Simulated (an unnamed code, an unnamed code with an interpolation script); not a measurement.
# K2SnCl6 (Fm-3m): what limits a Wannier interpolation of GW

Aim: vary the Wannier model and the GW settings for K2SnCl6 (Fm-3m) and see what the interpolated bands lose.

Program: the unnamed code. Level of theory: maximally localised Wannier functions, PBEsol, plane waves, PAW; PAW set soft_1. Results are calculated unless marked as measured.

The database entry behind the starting cell is an old determination (1935), so it need not match the best structure at ambient conditions.

## (1) The starting structure

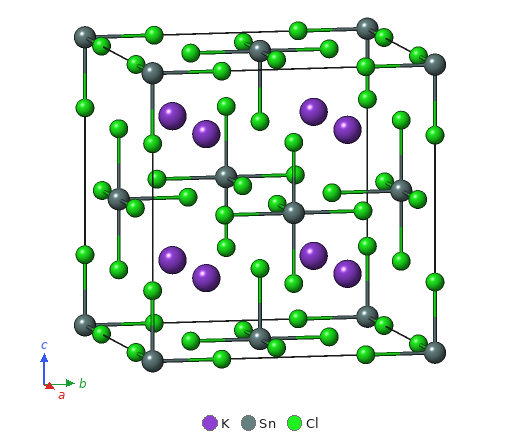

Start, viewed slightly off an axis; potassium purple, tin teal, chlorine green. This picture shows the conventional cell, with its axes. Some periodic images of atoms are drawn too.

The cell and positions come from the Crystallography Open Database and are kept as given unless a step says otherwise.

## (2) Wannier model on 8×8×8

Contents of input.yaml:

```yaml
crystal:
  lattice:
    - [0.0, 4.9915, 4.9915]
    - [4.9915, 0.0, 4.9915]
    - [4.9915, 4.9915, 0.0]
  atoms:
    - { symbol: K, position: [0.25, 0.25, 0.25] }
    - { symbol: K, position: [0.75, 0.75, 0.75] }
    - { symbol: Sn, position: [0.0, 0.0, 0.0] }
    - { symbol: Cl, position: [0.755, 0.245, 0.245] }
    - { symbol: Cl, position: [0.245, 0.755, 0.245] }
    - { symbol: Cl, position: [0.245, 0.755, 0.755] }
    - { symbol: Cl, position: [0.755, 0.245, 0.755] }
    - { symbol: Cl, position: [0.245, 0.245, 0.755] }
    - { symbol: Cl, position: [0.755, 0.755, 0.245] }
kpoints:
  mp_grid: { grid: [4, 4, 4] }
hamiltonian:
  xc: pbesol
  pseudopotentials: { kind: paw, paw: { folder: soft_1 }, xc_functional: pbe }
scf:
  occupations: { method: fixed }
  n_extra_bands: 132
output:
  wannier:
    kmesh: [8, 8, 8]
    projections:
      - { species: Cl, l: p, shell: 3 }
      - { species: K, l: s, shell: 4 }
      - { species: Sn, l: p, shell: 5 }
    minimise: true
    write_hr: true
    seedname: w
    conv_tol: 1.0e-06
    max_iter: 20000
    stability_check: false
    disentanglement:
      window: [-0.33, 12.16]
      frozen_window: [-0.33, 7.43]
      conv_tol: 1.0e-08
```

Started as:

```
dft run input.yaml --threads 2 --pin off --max-ram 92160MiB --backend cuda --events-out ev --progress --plain --runs-dir out --devices 1 --max-vram 13GiB
```

Numbers of over 12 decimals in the logs are rounded to 6 here.

Log:

```text
scf.n_extra_bands = 132 over 37 filled bands (N_el = 74.0): the run solves 169 bands
GPUs: using 1 of 1 available (devices: 1).
Engine: dft, x86_64-unknown-linux-gnu
Pseudopotentials: kind: paw
Pseudopotential: K, paw, valence charge 9, recommended cutoff 420 eV (normal), soft_1/K.paw
Pseudopotential: Sn, paw, valence charge 14, recommended cutoff 420 eV (normal), soft_1/Sn.paw
Pseudopotential: Cl, paw, valence charge 7, recommended cutoff 420 eV (normal), soft_1/Cl.paw
Functional definition: PBEsol
  exchange = pbesol_x
  correlation = pbesol_c
device memory: the entry about to start is reckoned to put 4.0 GiB on a device that reports 44.7 GiB free (of which the cap on the GPU budget leaves the run 13.0 GiB)
GPU FFT provider: cuFFT
GPU libraries: cuBLAS 13.8.2, cuFFT 12.4.0, cuSOLVER 12.3.4
Crystal: 9 atoms, lattice volume = 248.727 Å³
Basis set: ecut = 420 eV, 4909 PW (Γ)
Bands: 169, of which v1, the nominal top of the filled ones, is band 37 counted from 1 (36 counted from 0)
Symmetry: 48 space group operations
Space group: Fm-3m (ITA 225), of the structure as read, at distance tolerance 6.3e-5 Å
k-points: 8 of 64
Non-local potential: K, projectors of the file, l = 0: 3, l = 1: 2, l = 2: 2
Non-local potential: Sn, projectors of the file, l = 0: 2, l = 1: 2, l = 2: 2, l = 3: 1
Non-local potential: Cl, projectors of the file, l = 0: 2, l = 1: 2, l = 2: 1
PAW form: soft (Blöchl's): semilocal exchange-correlation on the pseudo side does not see the compensation charge
PAW frozen core: K, regenerated for the run's functional, and the local potential with it (the file was generated under x = pbe(κ = 0.804, μ = 0.219515), c = pbe(β = 0.066725))
PAW frozen core: Sn, regenerated for the run's functional, and the local potential with it (the file was generated under x = pbe(κ = 0.804, μ = 0.219515), c = pbe(β = 0.066725))
PAW frozen core: Cl, regenerated for the run's functional, and the local potential with it (the file was generated under x = pbe(κ = 0.804, μ = 0.219515), c = pbe(β = 0.066725))
PAW one-centre angular grid: K, 110 points (default); XC on 64 Gauss nodes
PAW one-centre angular grid: Sn, 590 points (default); XC on 64 Gauss nodes
PAW one-centre angular grid: Cl, 110 points (default); XC on 64 Gauss nodes
Initial density: superposition of atomic densities (chi_scale 0.1, normalization cell, long waves kept (reshape's long-wave potential 0.01 eV rms))
Initial wavefunctions: pseudopotential atomic-orbital guess
GPU buffer pool allocated for 110592 grid points (all kernels)
GPU transforms: local potential and band sums: pruned to the plane-wave sphere, on 48×48×48
Functional: x = pbesol(κ = 0.804, μ = 0.123457), c = pbesol(β = 0.046)
SCF iter   1: F=—  HF=-15363.310406 eV  |F-HF|=—  |Δ(HF+E_count)|=         —  Δρ=4.24e-2  dr2=7.49e0  ethr=3.10e-3  ⟨swp⟩=4.2  Hψ=4798  notcnv=0  defer=1018
preconditioner: auto → Resta (q_TF=auto, 2.229 Å⁻¹)  ε∞=1.5  [insulator: Δε(μ)=2.349 eV  Ē_g=26.864 eV  n_scr=58 (ndim 8)  ℏωp=18.2 eV  f_vac=0.003  ε∞_Penn≈1.5]
SCF iter   2: F=—  HF=-15360.286188 eV  |F-HF|=—  |Δ(HF+E_count)|=    3.02e0  Δρ=1.31e-2  dr2=8.55e-1  ethr=3.10e-3  ⟨swp⟩=2.0  Hψ=1909  notcnv=0  defer=1003
SCF iter   3: F=—  HF=-15359.955687 eV  |F-HF|=—  |Δ(HF+E_count)|=   3.31e-1  Δρ=6.52e-3  dr2=1.51e-1  ethr=1.16e-3  ⟨swp⟩=2.4  Hψ=583  notcnv=0  defer=1037
SCF iter   4: F=—  HF=-15359.907419 eV  |F-HF|=—  |Δ(HF+E_count)|=   4.83e-2  Δρ=2.17e-3  dr2=1.04e-2  ethr=2.04e-4  ⟨swp⟩=2.0  Hψ=1586  notcnv=0  defer=1035
SCF iter   5: F=—  HF=-15359.907250 eV  |F-HF|=—  |Δ(HF+E_count)|=   1.69e-4  Δρ=4.51e-4  dr2=6.77e-4  ethr=1.41e-5  ⟨swp⟩=2.5  Hψ=563  notcnv=0  defer=1039
SCF iter   6: F=—  HF=-15359.907331 eV  |F-HF|=—  |Δ(HF+E_count)|=   8.07e-5  Δρ=1.33e-4  dr2=4.21e-5  ethr=9.15e-7  ⟨swp⟩=2.0  Hψ=547  notcnv=0  defer=1039
SCF iter   7: F=—  HF=-15359.907675 eV  |F-HF|=—  |Δ(HF+E_count)|=   3.44e-4  Δρ=2.34e-5  dr2=1.05e-6  ethr=5.69e-8  ⟨swp⟩=2.0  Hψ=705  notcnv=0  defer=1019
SCF iter   8: F=-15359.907676 eV  HF=-15359.907676 eV  |F-HF|=4.20e-9  |Δ(HF+E_count)|=   9.67e-7  Δρ=3.05e-6  dr2=2.71e-8  ethr=1.35e-10  ⟨swp⟩=22.2  Hψ=16859  notcnv=0
SCF 1 converged in 8 iterations: F = -15359.907676 eV  dr2 = 2.71e-8
[...]
device memory: the entry about to start is reckoned to put 4.6 GiB (of the 4.7 GiB reckoned in all, the device holds 0.1 GiB already) on a device that reports 44.6 GiB free (of which the cap on the GPU budget leaves the run 12.9 GiB)
NSCF: frozen V_eff on 8 k-points
[...]
device memory: the entry about to start is reckoned to put 3.4 GiB on a device that reports 44.7 GiB free (of which the cap on the GPU budget leaves the run 13.0 GiB)
NSCF: frozen V_eff on 32 k-points
the Wannier pass solved 32 of the 512 points of its mesh, and has the states at the others by symmetry: states obtained by the crystal's operations at points that were solved too leave a residual of 4.20e-13 eV (read by the count's bands and the next), within 5.56e-6 eV
SCF converged after 8 iterations
Free energy (F): -15359.907676 eV
Harris-Foulkes:  -15359.907676 eV  (|F-HF|=4.20e-9)
Internal energy: -15359.907676 eV  (E = F + TS)
E sigma→0 (E₀):  -15359.907676 eV
Fermi energy:    2.111920 eV
--- Per-component energies (eV) ---
  E_band       = -511.028598
  E_kinetic    = 1592.187080
  E_local      = -4352.075889  (includes V_loc(G=0)·N_el)
  E_nonlocal   = 364.146542
  E_hartree    = 1697.396984
  E_xc         = -1029.176543
  E_vxc        = -1103.337725  (∫ρ·V_xc dr)
  E_paw        = -9672.850651  (= ΣΔE_a)
  E_vpaw       = -406.742061  (= ΣTr[D̂ρ^β])
  E_aug_tail   = 0.000928  (compensation charges beyond the density's cutoff)
  E_ewald      = -3960.507331
  E_core_change = 0.971203  (= ΣΔE_core)
  E_smearing   = -0.000000  (= −TS)
  E_closure    = 0.000000  (closes the sum)
  Σ components = -15359.907676   (vs F -15359.907676, Δ=0.00e0)
--- Band table (eV; the first three rows and the last of 8) ---
  k-point 0: bands = [... 33 lower, 1.5832, 2.1119, 2.1119, 2.1119, 4.4304, 7.4338, 8.4542, 8.4542, ... 128 higher]
  k-point 1: bands = [... 33 lower, 1.6087, 1.9485, 1.9485, 1.9957, 4.9123, 7.9811, 8.3613, 8.9955, ... 128 higher]
  k-point 2: bands = [... 33 lower, 1.6244, 1.8057, 1.8367, 1.8367, 5.3783, 8.1746, 8.9617, 9.1563, ... 128 higher]
  k-point 7: bands = [... 33 lower, 1.3665, 1.4853, 1.7815, 1.7815, 5.6690, 9.1639, 9.5385, 9.5385, ... 128 higher]
```

It took 28 s on 1 × NVIDIA H100 80GB HBM3 (shared by 6 runs) with 2 threads of AMD EPYC 7R13 (Zen 3), shared host; peak memory 2.7 GiB.

In the SCF lines HF is the Harris–Foulkes energy and dr2 the Hartree energy of the density residual, in eV; the loop may stop once dr2 is under the threshold and the program's other checks hold. Hψ counts applications of the Hamiltonian.

The run ended with an error after its SCF cycle had converged; no result of it is taken.

## (3) Wannier model on 8×8×8

Localised functions give a small Hamiltonian that interpolates between mesh points at no cost.

input.yaml, as its differences from that of step 2:

```diff
@@ -37,4 +37,4 @@
     disentanglement:
-      window: [-0.33, 12.16]
-      frozen_window: [-0.33, 7.43]
+      window: [-0.33, 16.58]
+      frozen_window: [-0.33, 8.43]
       conv_tol: 1.0e-08
```

Log:

```text
[...]
GPUs: using 1 of 1 available (devices: 1).
[...]
GPU FFT provider: cuFFT
GPU libraries: cuBLAS 13.8.2, cuFFT 12.4.0, cuSOLVER 12.3.4
Crystal: 9 atoms, lattice volume = 248.727 Å³
Basis set: ecut = 420 eV, 4909 PW (Γ)
Bands: 169, of which v1, the nominal top of the filled ones, is band 37 counted from 1 (36 counted from 0)
Symmetry: 48 space group operations
[...]
k-points: 8 of 64
[...]
GPU buffer pool allocated for 110592 grid points (all kernels)
[...]
SCF iter   1: F=—  HF=-15363.310406 eV  |F-HF|=—  |Δ(HF+E_count)|=         —  Δρ=4.24e-2  dr2=7.49e0  ethr=3.10e-3  ⟨swp⟩=4.2  Hψ=4798  notcnv=0  defer=1018
[...]
SCF iter   8: F=-15359.907676 eV  HF=-15359.907676 eV  |F-HF|=4.20e-9  |Δ(HF+E_count)|=   9.67e-7  Δρ=3.05e-6  dr2=2.71e-8  ethr=1.35e-10  ⟨swp⟩=22.2  Hψ=16859  notcnv=0
SCF 1 converged in 8 iterations: F = -15359.907676 eV  dr2 = 2.71e-8
[...]
NSCF: frozen V_eff on 8 k-points
[...]
SCF converged after 8 iterations
Free energy (F): -15359.907676 eV
[...]
Internal energy: -15359.907676 eV  (E = F + TS)
E sigma→0 (E₀):  -15359.907676 eV
Fermi energy:    2.111920 eV
[...]
--- Band table (eV; the first three rows and the last of 8) ---
  k-point 0: bands = [... 33 lower, 1.5832, 2.1119, 2.1119, 2.1119, 4.4304, 7.4338, 8.4542, 8.4542, ... 128 higher]
  k-point 1: bands = [... 33 lower, 1.6087, 1.9485, 1.9485, 1.9957, 4.9123, 7.9811, 8.3613, 8.9955, ... 128 higher]
  k-point 2: bands = [... 33 lower, 1.6244, 1.8057, 1.8367, 1.8367, 5.3783, 8.1746, 8.9617, 9.1563, ... 128 higher]
  k-point 7: bands = [... 33 lower, 1.3665, 1.4853, 1.7815, 1.7815, 5.6690, 9.1639, 9.5385, 9.5385, ... 128 higher]
Wannier search: line search 1 of at most 20000: gauge-dependent spread (as the search counts it) 99.0876173 Å², largest recent change 2.2e1 Å² against conv_tol 1.0e-6 Å², 0 stops escaped
[...]
WARN: <dir> 596 periodic images of 596 elements of H(R) lie 4.88e-4 to 1.95e-3 Å beyond their element's nearest image, near the 9.77e-4 Å window within which an element is shared among its images; whether they share it moves the interpolated H(k) by 3.7e-3 eV (Frobenius norm, root mean square over the Brillouin zone); at the model's own mesh points H(k) does not change
```

Run time: 57 s. Hardware: 1 × NVIDIA H100 80GB HBM3 (shared by 6 runs) with 2 threads; peak memory 2.9 GiB; 60 s of CPU time.

Numbers from this step:

| Quantity | Value |
| --- | --- |
| gauge-invariant spread | 61.95 Å² |
| diagonal spread | 0.01060 Å² |
| off-diagonal spread | 3.483 Å² |
| total spread | 65.44 Å² |
| least projectability | 1.12e-6 |
| localisation steps | 268 |
| disentanglement steps | 3416 |
| r.m.s. interpolation error | 8.73e-4 eV |
| r.m.s. error near the gap | 9.12e-4 eV |

Near the gap the model misses directly solved bands by 0.9 meV r.m.s. and by 19 meV at most in the window tested. This tests the starting bands, not the corrections carried with them.

Frozen up to 6.32 eV; above it the model need not follow the bands. The electronic bands at the labelled points (eV, zero at the valence-band top):

| point | band 34 | band 35 | band 36 | band 37 | band 38 | band 39 | band 40 | band 41 |
| --- | --- | --- | --- | --- | --- | --- | --- | --- |
| Γ | -0.53 | 0.00 | 0.00 | 0.00 | 2.32 | 5.32 | 6.70 | 6.70 |
| X | -0.66 | -0.66 | -0.65 | -0.02 | 3.54 | 7.33 | 7.34 | 7.68 |
| U | -0.70 | -0.57 | -0.57 | -0.15 | 3.53 | 7.07 | 7.55 | 7.60 |
| jump to K | -0.70 | -0.57 | -0.57 | -0.15 | 3.53 | 7.07 | 7.55 | 7.60 |
| Γ | -0.53 | 0.00 | 0.00 | 0.00 | 2.32 | 5.32 | 6.70 | 6.70 |
| L | -0.49 | -0.31 | -0.28 | -0.28 | 3.27 | 6.06 | 7.06 | 7.65 |
| W | -0.75 | -0.63 | -0.33 | -0.33 | 3.56 | 7.24 | 7.51 | 7.53 |
| X | -0.66 | -0.66 | -0.65 | -0.02 | 3.54 | 7.33 | 7.34 | 7.68 |

The same for Kohn-Sham, solved directly:

```
point  band 34  band 35  band 36  band 37  band 38  band 39  band 40  band 41
    Γ    -0.53     0.00     0.00     0.00     2.32     5.32     6.34     6.34
    X    -0.66    -0.66    -0.65    -0.02     3.54     7.18     7.18     7.25
    U    -0.70    -0.57    -0.57    -0.15     3.53     6.87     7.42     7.49
    K    -0.70    -0.57    -0.57    -0.15     3.53     6.87     7.42     7.49
    Γ    -0.53     0.00     0.00     0.00     2.32     5.32     6.34     6.34
    L    -0.49    -0.31    -0.28    -0.28     3.27     6.06     6.85     7.04
    W    -0.75    -0.63    -0.33    -0.33     3.56     7.05     7.43     7.43
    X    -0.66    -0.66    -0.65    -0.02     3.54     7.18     7.18     7.25
```

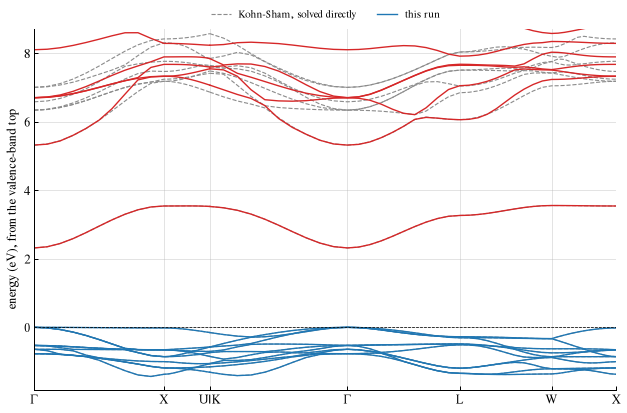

Electronic bands along the path; lines of filled and empty bands in two colours; dashed: Kohn-Sham, solved directly.

## (4) Wannier model on 4×4×4

input.yaml, as its differences from that of step 3:

```diff
@@ -25,3 +25,3 @@
   wannier:
-    kmesh: [8, 8, 8]
+    kmesh: [4, 4, 4]
     projections:
```

Log:

```text
[...]
GPUs: using 1 of 1 available (devices: 1).
[...]
GPU FFT provider: cuFFT
GPU libraries: cuBLAS 13.8.2, cuFFT 12.4.0, cuSOLVER 12.3.4
Crystal: 9 atoms, lattice volume = 248.727 Å³
Basis set: ecut = 420 eV, 4909 PW (Γ)
Bands: 169, of which v1, the nominal top of the filled ones, is band 37 counted from 1 (36 counted from 0)
Symmetry: 48 space group operations
[...]
k-points: 8 of 64
[...]
GPU buffer pool allocated for 110592 grid points (all kernels)
[...]
SCF iter   1: F=—  HF=-15363.310406 eV  |F-HF|=—  |Δ(HF+E_count)|=         —  Δρ=4.24e-2  dr2=7.49e0  ethr=3.10e-3  ⟨swp⟩=4.2  Hψ=4798  notcnv=0  defer=1018
[...]
SCF iter   8: F=-15359.907676 eV  HF=-15359.907676 eV  |F-HF|=4.20e-9  |Δ(HF+E_count)|=   9.67e-7  Δρ=3.05e-6  dr2=2.71e-8  ethr=1.35e-10  ⟨swp⟩=22.2  Hψ=16859  notcnv=0
SCF 1 converged in 8 iterations: F = -15359.907676 eV  dr2 = 2.71e-8
[...]
SCF converged after 8 iterations
Free energy (F): -15359.907676 eV
[...]
Internal energy: -15359.907676 eV  (E = F + TS)
E sigma→0 (E₀):  -15359.907676 eV
Fermi energy:    2.111920 eV
[...]
--- Band table (eV; the first three rows and the last of 8) ---
  k-point 0: bands = [... 33 lower, 1.5832, 2.1119, 2.1119, 2.1119, 4.4304, 7.4338, 8.4542, 8.4542, ... 128 higher]
  k-point 1: bands = [... 33 lower, 1.6087, 1.9485, 1.9485, 1.9957, 4.9123, 7.9811, 8.3613, 8.9955, ... 128 higher]
  k-point 2: bands = [... 33 lower, 1.6244, 1.8057, 1.8367, 1.8367, 5.3783, 8.1746, 8.9617, 9.1563, ... 128 higher]
  k-point 7: bands = [... 33 lower, 1.3665, 1.4853, 1.7815, 1.7815, 5.6690, 9.1639, 9.5385, 9.5385, ... 128 higher]
[...]
```

Run time: 36 s. Hardware: 1 × NVIDIA H100 80GB HBM3 (shared by 6 runs) with 2 threads; peak memory 1.2 GiB; 46 s of CPU time.

This step gave:

- gauge-invariant spread: 57.87 Å²
- diagonal spread: 0.01029 Å²
- off-diagonal spread: 3.599 Å²
- total spread: 61.48 Å²
- least projectability: 1.40e-6
- localisation steps: 144
- disentanglement steps: 2335
- r.m.s. interpolation error: 0.007423 eV
- r.m.s. error near the gap: 0.007754 eV

Near the gap the model misses directly solved bands by 7.8 meV r.m.s. and by 97 meV at most in the window tested. This tests the starting bands, not the corrections carried with them.

Frozen up to 6.32 eV; above it the model need not follow the bands. Electronic bands along the path, in eV, zero at the valence-band top; v1 is the highest filled band, c1 the lowest empty one:

```
    point     v4     v3     v2     v1    c1    c2    c3    c4
        Γ  -0.53   0.00   0.00   0.00  2.32  5.32  6.55  6.64
        X  -0.66  -0.66  -0.65  -0.02  3.54  7.35  7.36  7.68
        U  -0.70  -0.57  -0.57  -0.15  3.53  7.21  7.53  7.62
jump to K  -0.70  -0.57  -0.57  -0.15  3.53  7.21  7.53  7.62
        Γ  -0.53   0.00   0.00   0.00  2.32  5.32  6.55  6.64
        L  -0.49  -0.31  -0.28  -0.28  3.27  6.06  7.16  7.68
        W  -0.75  -0.63  -0.33  -0.33  3.56  7.31  7.53  7.54
        X  -0.66  -0.66  -0.65  -0.02  3.54  7.35  7.36  7.68
```

The same for Kohn-Sham, solved directly:

| point | v4 | v3 | v2 | v1 | c1 | c2 | c3 | c4 |
| --- | --- | --- | --- | --- | --- | --- | --- | --- |
| Γ | -0.53 | 0.00 | 0.00 | 0.00 | 2.32 | 5.32 | 6.34 | 6.34 |
| X | -0.66 | -0.66 | -0.65 | -0.02 | 3.54 | 7.18 | 7.18 | 7.25 |
| U | -0.70 | -0.57 | -0.57 | -0.15 | 3.53 | 6.87 | 7.42 | 7.49 |
| K | -0.70 | -0.57 | -0.57 | -0.15 | 3.53 | 6.87 | 7.42 | 7.49 |
| Γ | -0.53 | 0.00 | 0.00 | 0.00 | 2.32 | 5.32 | 6.34 | 6.34 |
| L | -0.49 | -0.31 | -0.28 | -0.28 | 3.27 | 6.06 | 6.85 | 7.04 |
| W | -0.75 | -0.63 | -0.33 | -0.33 | 3.56 | 7.05 | 7.43 | 7.43 |
| X | -0.66 | -0.66 | -0.65 | -0.02 | 3.54 | 7.18 | 7.18 | 7.25 |

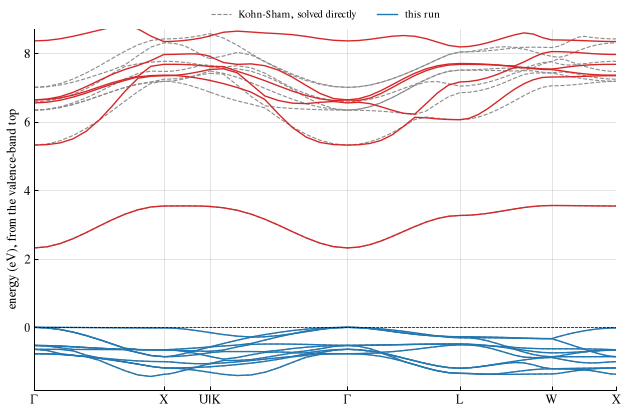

Electronic bands along the path; lines of filled and empty bands in two colours; dashed: Kohn-Sham, solved directly.

## (5) A faulty Wannier input

This step: maximally localised Wannier functions, PBEsol, plane waves, PAW.

input.yaml, as its differences from that of step 4:

```diff
@@ -34,3 +34,3 @@
     conv_tol: 1.0e-06
-    max_iter: 20000
+    max_iter: 3
     stability_check: false
```

Started as:

```
dft run input.yaml --threads 2 --pin off --max-ram 92160MiB --backend cpu --events-out ev --progress --plain --runs-dir out
```

Log:

```text
Error: invalid value for `output.wannier.max_iter`: must be ≥ 5; got 3
```

Elapsed: 0.16 s, on 2 threads; peak memory 0.08 GiB.

The input was rejected at the start.

The program's message: “Error: invalid value for `output.wannier.max_iter`: must be ≥ 5; got 3”

The fault put into this input: too few iterations.

## (6) G0W0: 4×4×4 mesh, 1037 empty bands, screening to 150 eV, PAW set soft_1 files

Now the one-shot GW correction: screening in the RPA, then the self-energy of the levels asked for.

This step: G0W0 on PBEsol, plane waves, PAW; PAW set soft_1.

input.yaml, the sections that differ from step 5:

```yaml
scf:
  occupations: { method: fixed }
gw:
  n_empty_bands: 1037
  ecut_chi: 150.0
  qp_bands: [v14, c5]
  screening: { model: contour_deformation }
# crystal, kpoints, hamiltonian: as in step 5
# output: removed
```

Started as:

```
dft run input.yaml --threads 2 --pin off --max-ram 92160MiB --backend cuda --events-out ev --progress --plain --runs-dir out --devices 1 --max-vram 13GiB
```

Log:

```text
GPUs: using 1 of 1 available (devices: 1).
[...]
GPU FFT provider: cuFFT
GPU libraries: cuBLAS 13.8.2, cuFFT 12.4.0, cuSOLVER 12.3.4
Crystal: 9 atoms, lattice volume = 248.727 Å³
Basis set: ecut = 420 eV, 4909 PW (Γ)
Bands: 46, of which v1, the nominal top of the filled ones, is band 37 counted from 1 (36 counted from 0)
Symmetry: 48 space group operations
[...]
k-points: 8 of 64
[...]
7    25      0.0892   -19.4500     3.2678   -14.5686  0.7456    -1.6376    -1.5243  root ?
[...]
7    39      9.1639    -8.6944    -4.1620   -13.9579  0.8206    10.2656    10.2655  root
     7    40      9.5385    -8.8356    -4.3601   -14.3957  0.8173    10.7576    10.7385  root
     7    41      9.5385    -8.8356    -4.3601   -14.3957  0.8173    10.7576    10.7385  root
     7    42      9.8733    -5.7277    -3.7267   -10.3498  0.8331    10.7788    10.7686  root
[key lines of the parts left out:]
SCF converged after 9 iterations
Free energy (F): -15359.907676 eV
Fermi energy:    2.111929 eV
```

The job ended after 2.2 min (1 × NVIDIA H100 80GB HBM3 (shared by 6 runs) with 2 threads; peak memory 2.8 GiB).

The G0W0 gap on the mesh is 4.817 eV.

(Continued in part 2 of 2.)

[Paths, hosts, dates, memory and timing lines, banners, echoed tables and standing remarks are left out of the program output.]

[Logs are printed without paths, hosts, clocks, repeated set-up lines and the standing remarks that a program may print on its own settings, such as how far it seeks lower states.]

[Runs of the session that timed out or met a known fault of the program may be left out.]

[Hosts, paths, dates, database ids (printed as entryN), source tags and the programs' standing remarks are cut or masked in the printed files.]
